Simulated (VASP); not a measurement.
# Which native defect does ZrC form most easily?, part 4 of 6

Aim: formation energies of the vacancies and antisites of ZrC, in the two limits of its composition. The start is a cell from a database of measured crystal structures.

VASP 6.6.1, plane waves and PAW; the level of theory is named at each step.

So far. Step 5 (Reference Zr): The run ended after 6 ionic steps, 0.018 eV below its first step, once forces and stress met EDIFFG = -0.02. Step 5 (Reference Zr): Energy at zero smearing: -18.16607 eV.

The database entry behind the starting cell differs from later determinations by our own check (an axis about 0.7 % long against later determinations), so it need not match the best structure at ambient conditions.

## (6) The defect cell, 53 atoms, defect Zr vacancy

This step: PBEsol; plane waves and PAW (Zr_sv, C) (VASP 6.6.1).

System of this step: Zr26C27. The cell holds 53 atoms: 26 Zr and 27 C. Its edges and angles: a = 9.910 Å, b = 9.910 Å, c = 9.910 Å, α = 60.0°, β = 60.0°, γ = 60.0°. It derives from ZrC. Nearest the centre at fractional (0.167, 0.167, 0.167): C39 at 2.34 Å, C31 at 2.34 Å, C37 at 2.34 Å, C28 at 2.34 Å, C30 at 2.34 Å, C36 at 2.34 Å, Zr2 at 3.30 Å, Zr18 at 3.30 Å.

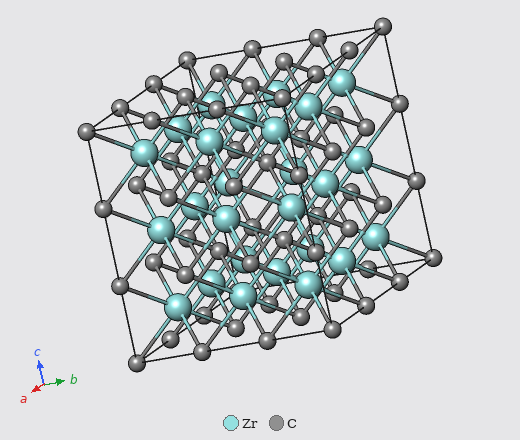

The cell of this step (zirconium light teal, carbon grey). Bonds to atoms that aren't drawn are left out. Some periodic images of atoms are drawn too.

The host is treated as a metal, since its gap is under 0.3 eV or closed. The run keeps 48 symmetry operations, which cuts the number of k-points but bars distortions that break them. The atoms relax at the host's fixed cell.

INCAR

```
SYSTEM = Zr26C27
PREC = Normal
ENCUT = 400
EDIFF = 1E-05
NELM = 120
ISMEAR = 1
SIGMA = 0.2
LREAL = Auto
ALGO = Fast
GGA = PS
NBANDS = 248
LASPH = .TRUE.
LORBIT = 11
LWAVE = .FALSE.
LCHARG = .TRUE.
KPAR = 4
NCORE = 2
IBRION = 2
NSW = 50
ISIF = 2
EDIFFG = -0.03
POTIM = 0.4
MAXMIX = 40
ISYM = 2
```

POSCAR

```
Zr26C27
1.0
    0.0000000000      7.0072393374      7.0072393374
    7.0072393374      0.0000000000      7.0072393374
    7.0072393374      7.0072393374      0.0000000000
Zr C
26 27
Direct
    0.1666666700      0.1666666700      0.5000000000
    0.1666666700      0.1666666700      0.8333333300
    0.1666666700      0.5000000000      0.1666666700
    0.1666666700      0.5000000000      0.5000000000
    0.1666666700      0.5000000000      0.8333333300
    0.1666666700      0.8333333300      0.1666666700
    0.1666666700      0.8333333300      0.5000000000
    0.1666666700      0.8333333300      0.8333333300
    0.5000000000      0.1666666700      0.1666666700
    0.5000000000      0.1666666700      0.5000000000
    0.5000000000      0.1666666700      0.8333333300
    0.5000000000      0.5000000000      0.1666666700
    0.5000000000      0.5000000000      0.5000000000
    0.5000000000      0.5000000000      0.8333333300
    0.5000000000      0.8333333300      0.1666666700
    0.5000000000      0.8333333300      0.5000000000
    0.5000000000      0.8333333300      0.8333333300
    0.8333333300      0.1666666700      0.1666666700
    0.8333333300      0.1666666700      0.5000000000
    0.8333333300      0.1666666700      0.8333333300
    0.8333333300      0.5000000000      0.1666666700
    0.8333333300      0.5000000000      0.5000000000
    0.8333333300      0.5000000000      0.8333333300
    0.8333333300      0.8333333300      0.1666666700
    0.8333333300      0.8333333300      0.5000000000
    0.8333333300      0.8333333300      0.8333333300
    0.0000000000      0.0000000000      0.0000000000
    0.0000000000      0.0000000000      0.3333333300
    0.0000000000      0.0000000000      0.6666666700
    0.0000000000      0.3333333300      0.0000000000
    0.0000000000      0.3333333300      0.3333333300
    0.0000000000      0.3333333300      0.6666666700
    0.0000000000      0.6666666700      0.0000000000
    0.0000000000      0.6666666700      0.3333333300
    0.0000000000      0.6666666700      0.6666666700
    0.3333333300      0.0000000000      0.0000000000
    0.3333333300      0.0000000000      0.3333333300
    0.3333333300      0.0000000000      0.6666666700
    0.3333333300      0.3333333300      0.0000000000
    0.3333333300      0.3333333300      0.3333333300
    0.3333333300      0.3333333300      0.6666666700
    0.3333333300      0.6666666700      0.0000000000
    0.3333333300      0.6666666700      0.3333333300
    0.3333333300      0.6666666700      0.6666666700
    0.6666666700      0.0000000000      0.0000000000
    0.6666666700      0.0000000000      0.3333333300
    0.6666666700      0.0000000000      0.6666666700
    0.6666666700      0.3333333300      0.0000000000
    0.6666666700      0.3333333300      0.3333333300
    0.6666666700      0.3333333300      0.6666666700
    0.6666666700      0.6666666700      0.0000000000
    0.6666666700      0.6666666700      0.3333333300
    0.6666666700      0.6666666700      0.6666666700
```

KPOINTS

```
Automatic mesh
0
Gamma
3 3 3
0 0 0
```

The projector-augmented-wave data sets are Zr_sv and C (PBE family, release 64).

On the command line:

```sh
> mpirun -np 8 vasp_std
```

The program printed:

```text
[banner, memory and clock lines left out]
running    8 mpi-ranks, on    1 nodes
 distrk:  each k-point on    2 cores,    4 groups
 distr:  one band on    2 cores,    1 groups

 POSCAR found type information on POSCAR ZrC
 POSCAR found :  2 types and      53 ions
 [... a notice as in an earlier step ...]

 LDA part: xc-table for (Slater+PW92), standard interpolation
 POSCAR, INCAR and KPOINTS ok, starting setup
 FFT: planning ... GRIDC
 FFT: planning ... GRID_SOFT
 FFT: planning ... GRID
 WAVECAR not read
 entering main loop
       N       E                     dE             d eps       ncg     rms          rms(c)
DAV:   1     0.368703135363E+04    0.36870E+04   -0.19133E+05  1984   0.141E+03
DAV:   2    -0.180662014873E+03   -0.38677E+04   -0.37366E+04  2256   0.452E+02
DAV:   3    -0.577817941207E+03   -0.39716E+03   -0.38737E+03  2904   0.116E+02
DAV:   4    -0.612650093449E+03   -0.34832E+02   -0.34746E+02  2912   0.297E+01
DAV:   5    -0.615952143598E+03   -0.33021E+01   -0.33017E+01  2840   0.732E+00    0.109E+02
RMM:   6    -0.532799523348E+03    0.83153E+02   -0.42243E+02  2228   0.269E+01    0.511E+01
RMM:   7    -0.536482446214E+03   -0.36829E+01   -0.62525E+01  2657   0.109E+01    0.202E+01
RMM:   8    -0.536646499730E+03   -0.16405E+00   -0.11112E+01  2680   0.473E+00    0.594E+00
RMM:   9    -0.536213653242E+03    0.43285E+00   -0.32051E+00  2914   0.223E+00    0.289E+00
RMM:  10    -0.536339093155E+03   -0.12544E+00   -0.15841E+00  3201   0.147E+00    0.168E+00
RMM:  11    -0.536358488084E+03   -0.19395E-01   -0.44722E-01  2855   0.110E+00    0.839E-01
RMM:  12    -0.536368610215E+03   -0.10122E-01   -0.17215E-01  3239   0.578E-01    0.241E-01
RMM:  13    -0.536374271632E+03   -0.56614E-02   -0.68033E-02  3349   0.314E-01    0.170E-01
RMM:  14    -0.536376364884E+03   -0.20933E-02   -0.21983E-02  3509   0.198E-01    0.118E-01
WARNING in EDDRMM: call to ZHEGV failed, returncode =   8  4    173
RMM:  15    -0.536377351430E+03   -0.98655E-03   -0.10281E-02  3457   0.129E-01    0.851E-02
RMM:  16    -0.536377793957E+03   -0.44253E-03   -0.44559E-03  3324   0.806E-02    0.804E-02
WARNING in EDDRMM: call to ZHEGV failed, returncode =   6  3    161
WARNING in EDDRMM: call to ZHEGV failed, returncode =   6  3    181
RMM:  17    -0.536378041785E+03   -0.24783E-03   -0.22427E-03  3246   0.638E-02    0.156E-01
RMM:  18    -0.536378115234E+03   -0.73450E-04   -0.97212E-04  3169   0.464E-02    0.106E-01
RMM:  19    -0.536378152819E+03   -0.37584E-04   -0.54052E-04  3237   0.335E-02    0.569E-02
RMM:  20    -0.536378179939E+03   -0.27120E-04   -0.28314E-04  2268   0.214E-02    0.435E-02
RMM:  21    -0.536378192256E+03   -0.12317E-04   -0.16312E-04  2110   0.170E-02    0.333E-02
RMM:  22    -0.536378203992E+03   -0.11736E-04   -0.11411E-04  2316   0.184E-02    0.112E-02
WARNING in EDDRMM: call to ZHEGV failed, returncode =   8  4     47
RMM:  23    -0.536378208461E+03   -0.44690E-05   -0.57378E-05  1465   0.108E-02
   1 F= -.53637821E+03 E0= -.53638150E+03  d E =-.536378E+03
 curvature:   0.00 expect dE= 0.000E+00 dE for cont linesearch  0.000E+00
 trial: gam= 0.00000 g(F)=  0.565E+00 g(S)=  0.000E+00 ort = 0.000E+00 (trialstep = 0.100E+01)
 search vector abs. value=  0.565E+00
 bond charge predicted
       N       E                     dE             d eps       ncg     rms          rms(c)
DAV:   1    -0.536626958789E+03   -0.24875E+00   -0.80352E+01  2088   0.229E+01    0.193E+00
RMM:   2    -0.536800282569E+03   -0.17332E+00   -0.16917E+00  2298   0.349E+00    0.441E+00
RMM:   3    -0.536785157484E+03    0.15125E-01   -0.38404E-01  2865   0.116E+00    0.410E+00
RMM:   4    -0.536816709318E+03   -0.31552E-01   -0.96133E-02  3237   0.635E-01    0.483E+00
RMM:   5    -0.536731718137E+03    0.84991E-01   -0.16390E-01  2764   0.116E+00    0.141E+00
RMM:   6    -0.536734323803E+03   -0.26057E-02   -0.34668E-02  3126   0.408E-01    0.121E+00
RMM:   7    -0.536734265114E+03    0.58689E-04   -0.17248E-02  3114   0.333E-01    0.545E-01
RMM:   8    -0.536735466037E+03   -0.12009E-02   -0.76839E-03  2879   0.193E-01    0.751E-01
RMM:   9    -0.536733984311E+03    0.14817E-02   -0.75463E-03  3024   0.220E-01    0.150E-01
RMM:  10    -0.536734205355E+03   -0.22104E-03   -0.25696E-03  3276   0.921E-02    0.582E-02
RMM:  11    -0.536734287468E+03   -0.82113E-04   -0.79173E-04  3156   0.505E-02    0.607E-02
WARNING in EDDRMM: call to ZHEGV failed, returncode =   8  4    146
RMM:  12    -0.536734302679E+03   -0.15211E-04   -0.32088E-04  2886   0.321E-02    0.128E-02
RMM:  13    -0.536734316578E+03   -0.13898E-04   -0.16602E-04  2627   0.197E-02    0.276E-02
RMM:  14    -0.536734323702E+03   -0.71240E-05   -0.96572E-05  2411   0.164E-02
   2 F= -.53673432E+03 E0= -.53673677E+03  d E =-.356115E+00
[...]
WARNING in EDDRMM: call to ZHEGV failed, returncode =   6  3    213
WARNING in EDDRMM: call to ZHEGV failed, returncode =   6  3    215
[... from here on, the cycles between the ionic steps are left out ...]
   3 F= -.53675783E+03 E0= -.53676057E+03  d E =-.379624E+00
   4 F= -.53683261E+03 E0= -.53683671E+03  d E =-.747821E-01
   5 F= -.53684834E+03 E0= -.53685339E+03  d E =-.905114E-01
   6 F= -.53684843E+03 E0= -.53685356E+03  d E =-.906007E-01
[...]
WARNING in EDDRMM: call to ZHEGV failed, returncode =   8  4    139
   7 F= -.53685453E+03 E0= -.53685972E+03  d E =-.609571E-02
[...]
WARNING in EDDRMM: call to ZHEGV failed, returncode =   6  3    132
   8 F= -.53685441E+03 E0= -.53685958E+03  d E =-.597206E-02
   9 F= -.53685441E+03 E0= -.53685958E+03  d E =-.598142E-02
 curvature:  -0.51 expect dE=-0.303E-03 dE for cont linesearch -0.372E-06
 trial: gam= 0.07348 g(F)=  0.599E-03 g(S)=  0.000E+00 ort =-0.824E-04 (trialstep = 0.125E+01)
 search vector abs. value=  0.637E-03
 bond charge predicted
       N       E                     dE             d eps       ncg     rms          rms(c)
DAV:   1    -0.536854843552E+03   -0.43222E-03   -0.94489E-02  2064   0.694E-01    0.110E-01
RMM:   2    -0.536855149204E+03   -0.30565E-03   -0.18534E-03  2266   0.989E-02    0.188E-01
RMM:   3    -0.536855053717E+03    0.95487E-04   -0.43044E-04  2710   0.361E-02    0.141E-01
RMM:   4    -0.536854872044E+03    0.18167E-03   -0.31696E-04  2421   0.383E-02    0.465E-02
RMM:   5    -0.536854849978E+03    0.22066E-04   -0.25395E-04  2564   0.273E-02    0.149E-02
RMM:   6    -0.536854852795E+03   -0.28171E-05   -0.35762E-05  1700   0.106E-02
  10 F= -.53685485E+03 E0= -.53686000E+03  d E =-.437890E-03
 trial-energy change:   -0.000438  1 .order   -0.000428   -0.000739   -0.000117
 step:   1.4802(harm=  1.4802)  dis= 0.00133  next Energy=  -536.854854 (dE=-0.439E-03)
 reached required accuracy - stopping structural energy minimisation
```

Run time: 6.6 min. Hardware: 8 MPI ranks of AMD EPYC 7R43, shared host; peak memory 2.8 GiB; 52 min of CPU time.

From OUTCAR (step 6):

```text
   k-points           NKPTS =      4   k-points in BZ     NKDIM =      4   number of bands    NBANDS=    248

   NELECT =     420.0000    total number of electrons

 E-fermi :   9.0698

 k-point     1 :       0.0000    0.0000    0.0000
  band No.  band energies     occupation
    ...
    208       9.0760      0.94773
    209       9.0760      0.94773
    210       9.0995      0.75228
    211       9.0995      0.75228
    212       9.0997      0.75025
    213       9.1957      0.13463
    214       9.1959      0.13374
    215       9.1959      0.13374
    216      10.2303     -0.00000
    217      10.2310     -0.00000
    ...

  Total       -6.0192028     -6.0192028     -6.0192028      0.0000000      0.0000000     -0.0000000
  in kB      -14.0145355    -14.0145355    -14.0145355      0.0000000      0.0000000     -0.0000000
  external PRESSURE =     -14.0145355 kB  Pullay stress =       0.0000000 kB

 POSITION                                       TOTAL-FORCE (eV/Angst)
 -----------------------------------------------------------------------------------
      4.65256      4.65256      2.33575        -0.001944     -0.001944     -0.000000
      7.02618      7.02618      2.33575         0.001944      0.001944     -0.000000
      4.65256      2.33575      4.65256        -0.001944     -0.000000     -0.001944
      7.00790      4.67083      4.67083         0.002005     -0.002005     -0.002005
      9.34299      7.02618      4.65256        -0.000000      0.001944     -0.001944
      7.02618      2.33575      7.02618         0.001944     -0.000000      0.001944
      9.34299      4.65256      7.02618        -0.000000     -0.001944      0.001944
     11.67807      7.00790      7.00790        -0.002005      0.002005      0.002005
      2.33575      4.65256      4.65256        -0.000000     -0.001944     -0.001944
      4.67083      7.00790      4.67083        -0.002005      0.002005     -0.002005
      7.02618      9.34299      4.65256         0.001944     -0.000000     -0.001944
      4.67083      4.67083      7.00790        -0.002005     -0.002005      0.002005
      7.00790      7.00790      7.00790         0.002005      0.002005      0.002005
      9.34299      9.34299      6.99883        -0.000000     -0.000000      0.002516
      7.02618      4.65256      9.34299         0.001944     -0.001944     -0.000000
      9.34299      6.99883      9.34299        -0.000000      0.002516     -0.000000
     11.68714      9.34299      9.34299        -0.002516     -0.000000     -0.000000
      2.33575      7.02618      7.02618        -0.000000      0.001944      0.001944
      4.65256      9.34299      7.02618        -0.001944     -0.000000      0.001944
      7.00790     11.67807      7.00790         0.002005     -0.002005      0.002005
      4.65256      7.02618      9.34299        -0.001944      0.001944     -0.000000
      6.99883      9.34299      9.34299         0.002516     -0.000000     -0.000000
      9.34299     11.68714      9.34299        -0.000000     -0.002516     -0.000000
      7.00790      7.00790     11.67807         0.002005      0.002005     -0.002005
[...]
-----------------------------------------------------------------------------------
    total drift:                                0.000384      0.000449      0.001163

  FREE ENERGIE OF THE ION-ELECTRON SYSTEM (eV)
  ---------------------------------------------------
  free  energy   TOTEN  =      -536.8548527951 eV

  energy  without entropy=     -536.8703052518  energy(sigma->0) =     -536.86000361

[... 6 parts as in an earlier step ...]

[... 9 further parts left out ...]
```

Relaxation path:

```csv
step,energy less that of the first step (eV),largest force (eV/Å)
1,0.0000,1.0710
2,-0.3561,0.5929
3,-0.3796,0.3955
4,-0.4544,0.1794
5,-0.4701,0.1052
6,-0.4702,0.1043
7,-0.4763,0.0386
8,-0.4762,0.0381
9,-0.4762,0.0375
10,-0.4766,0.0070
```

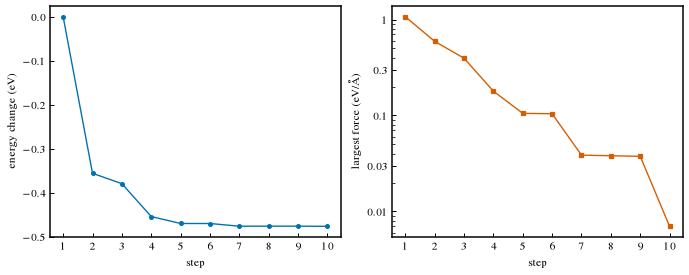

Energy and largest force along the relaxation.

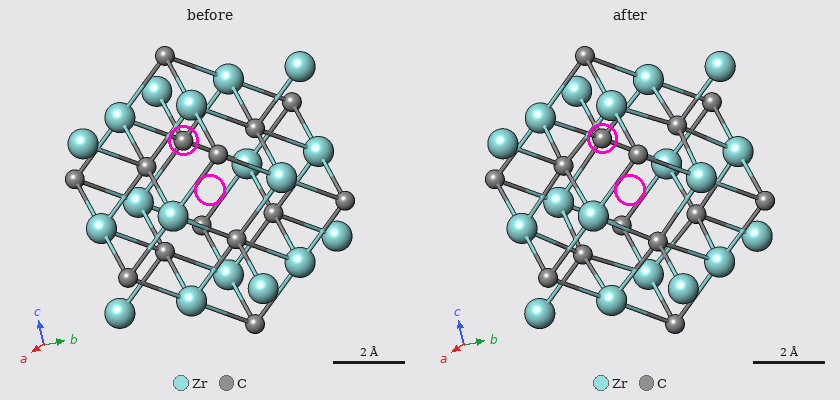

Before and after: the atoms that start within 5 Å of the centre. C28, which moves most, is ringed if it is among them. A ring with no atom in it marks the empty centre.

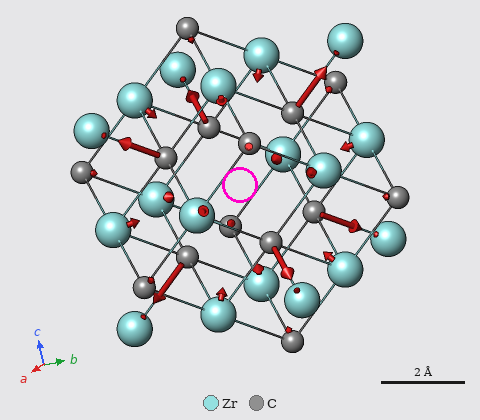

Displacements in the relaxation near the centre, exaggerated; the longest in the cell stands for 0.10 Å. A ring marks the centre wherever it is empty.

The atoms that moved most (Å):

```csv
atom,dx,dy,dz,length
C31,0.102,0.000,0.000,0.102
C28,0.000,0.000,-0.102,0.102
C30,0.000,-0.102,0.000,0.102
C36,-0.102,0.000,0.000,0.102
C37,0.000,0.102,0.000,0.102
C39,0.000,0.000,0.102,0.102
Zr18,0.000,0.019,0.019,0.027
Zr2,0.019,0.019,0.000,0.027
```

Numbers from this step:

* electronic cycles: 97
* electrons: 420
* free energy (TOTEN): -536.8549 eV
* energy at zero smearing: -536.8600 eV
* Fermi energy: 9.070 eV

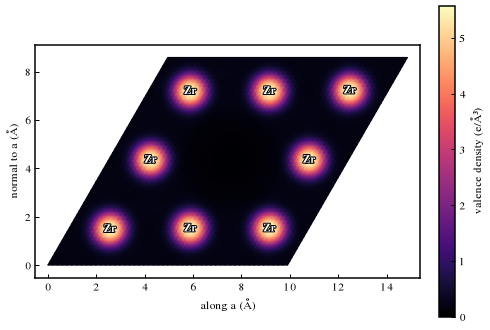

Valence density in the ac plane at fractional y = 0.167, through the centre, with atoms of Zr within 0.45 Å of it. It is the smooth field of the valence electrons, not physical close to the nuclei.

The run ended after 10 ionic steps, 0.477 eV below its first step, once the forces on the free atoms met EDIFFG = -0.03.

The 6 first neighbours (C) lie 2.34 Å from the site in the perfect crystal and 2.44 Å on average after the relaxation (+4.3 %).

## (7) Energies of this defect, 53 atoms, defect vacancy, element Zr

This step: point defect, PBEsol; plane waves and PAW (VASP 6.6.1).

No new run; the numbers come from the runs before.

Numbers from this step:

| Property | Result |
| --- | --- |
| formation energy of the neutral defect | 9.654 eV |
| host formation enthalpy | -0.9312 eV/atom |

Formation energy:

```csv
formation energy (eV),largest move (Å)
9.654,0.1015
```

E_f is E(defect cell) less E(perfect cell), corrected for the atoms exchanged with their references.

References, in eV an atom: C -9.632 (crystal Fd-3m) and Zr -9.083 (crystal P6_3/mmc). They were run at the supercell's cutoff and functional, without U, and count each element from its own phase.

(Part 4 of 6 ends here.)

[Lines on the potential files, build, host, timing and source positions are cut from VASP's logs without a mark.]

[Logs are printed without paths, hosts, clocks, repeated set-up lines and the standing remarks that a program may print on its own settings, such as how far it seeks lower states.]

[Hosts, paths, dates, database ids (printed as entryN), source tags and the programs' standing remarks are cut or masked in the printed files.]

[Runs that stopped without an error message from VASP are left out.]

[In band tables of VASP the shares of atoms and orbitals are scaled to a sum of 1 inside the atoms' spheres.]
